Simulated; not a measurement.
**Ionisation of Yb: one atom, several choices of exchange strength α**

Aim: the ionisation energy of Yb ([Xe] 4f14 6s2) to Yb⁺ ([Xe] 4f14 6s1) for each choice of exchange strength α, and which comes nearest the tabulated value.

Method: Dirac Kohn-Sham, spin-unpolarised, spherical densities, finite nucleus. Code: a radial shooting solver on a logarithmic mesh, Libxc functionals.

4 further runs of the same task are left out: 2 that didn't finish, 2 set aside as unsound or not needed.

### Step 1. Starting point

```
element       : ytterbium (Z = 70)
charge        : 0
electrons     : 70
configuration : [Xe] 4f14 6s2
ion           : Yb⁺, [Xe] 4f14 6s1
choices       : α = 0.66; α = 0.665; α = 0.667; α = 0.898; α = 1.03
```

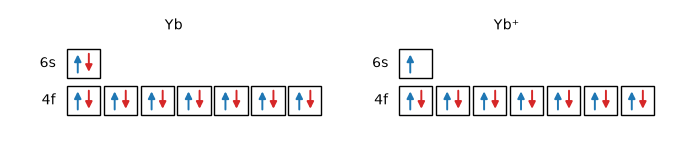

The shells outside the core, filled by Hund's rule for the drawing.

### Step 2. α = 0.66: Yb

Input:

```text
Z 70
configuration [Xe] 4f14 6s2
relativity Dirac
functional xalpha 0.66
spin unpolarised
j_filling average
nucleus finite rms 5.3108 fm
c 137.035999084
```

### Step 3. α = 0.66: Yb⁺

Input: that of step 2 with these lines changed.

```diff
@@ -1,3 +1,3 @@
 Z 70
-configuration [Xe] 4f14 6s2
+configuration [Xe] 4f14 6s1
 relativity Dirac
```

### Step 4. α = 0.665: Yb

Input:

```text
Z 70
configuration [Xe] 4f14 6s2
relativity Dirac
functional xalpha 0.665
spin unpolarised
j_filling average
nucleus finite rms 5.3108 fm
c 137.035999084
```

### Step 5. α = 0.665: Yb⁺

Input: that of step 4 with these lines changed.

```diff
@@ -1,3 +1,3 @@
 Z 70
-configuration [Xe] 4f14 6s2
+configuration [Xe] 4f14 6s1
 relativity Dirac
```

### Step 6. α = 0.667: Yb

Input:

```text
Z 70
configuration [Xe] 4f14 6s2
relativity Dirac
functional xalpha 0.667
spin unpolarised
j_filling average
nucleus finite rms 5.3108 fm
c 137.035999084
```

### Step 7. α = 0.667: Yb⁺

Input: that of step 6 with these lines changed.

```diff
@@ -1,3 +1,3 @@
 Z 70
-configuration [Xe] 4f14 6s2
+configuration [Xe] 4f14 6s1
 relativity Dirac
```

### Step 8. α = 0.898: Yb

Input:

```text
Z 70
configuration [Xe] 4f14 6s2
relativity Dirac
functional xalpha 0.898
spin unpolarised
j_filling average
nucleus finite rms 5.3108 fm
c 137.035999084
```

### Step 9. α = 0.898: Yb⁺

Input: that of step 8 with these lines changed.

```diff
@@ -1,3 +1,3 @@
 Z 70
-configuration [Xe] 4f14 6s2
+configuration [Xe] 4f14 6s1
 relativity Dirac
```

### Step 10. α = 1.03: Yb

Input:

```text
Z 70
configuration [Xe] 4f14 6s2
relativity Dirac
functional xalpha 1.03
spin unpolarised
j_filling average
nucleus finite rms 5.3108 fm
c 137.035999084
```

### Step 11. α = 1.03: Yb⁺

Input: that of step 10 with these lines changed.

```diff
@@ -1,3 +1,3 @@
 Z 70
-configuration [Xe] 4f14 6s2
+configuration [Xe] 4f14 6s1
 relativity Dirac
```

Before running it: what results should come out? Wanted: for each run, exchange strength α; E(Yb); Δ-SCF; −ε(HOMO); <r> HOMO; error.

As calculated:

```
exchange strength α  E(Yb) (hartree)  Δ-SCF (eV)  −ε(HOMO) (eV)  <r> HOMO (bohr)  error (eV)
           α = 0.66      -14055.7003       5.842          1.243           0.8112       -0.41
          α = 0.665      -14057.7898       5.866          1.334           0.8098       -0.39
          α = 0.667      -14058.6257       5.875          1.371           0.8093       -0.38
          α = 0.898      -14155.5519       7.063          4.336            3.744       +0.81
           α = 1.03      -14211.2733       7.803          5.030            3.619       +1.55
```

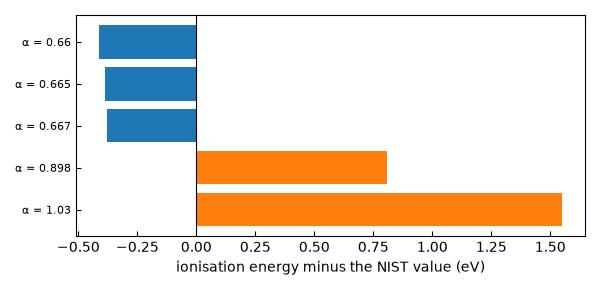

Each choice against the tabulated value.

What this shows: The NIST Atomic Spectra Database lists 6.254 eV (measured). The smallest miss is that of α = 0.667 (-0.38 eV), the largest that of α = 1.03 (+1.55 eV). The ionisation energies span 1.96 eV, the total energies of Yb 4233 eV: most of the change in the total cancels in the difference. α = 2/3 is LDA exchange; there is no correlation term. The tabulated value is met near α = 0.74. Spin polarisation and multiplet splitting are left out, so open shells lie too high by an amount that depends on their filling. The highest level changes shell from one choice to another, so −ε(HOMO) and Δ-SCF need not concern the same electron.

**Sources of the measured values.**

From NIST Atomic Spectra Database: ionisation energy of Yb 6.25416 eV.

Time and hardware: 10 timed runs behind this needed 0.22 to 0.67 s of wall time each (median 0.24 s), on one thread (processor not recorded).
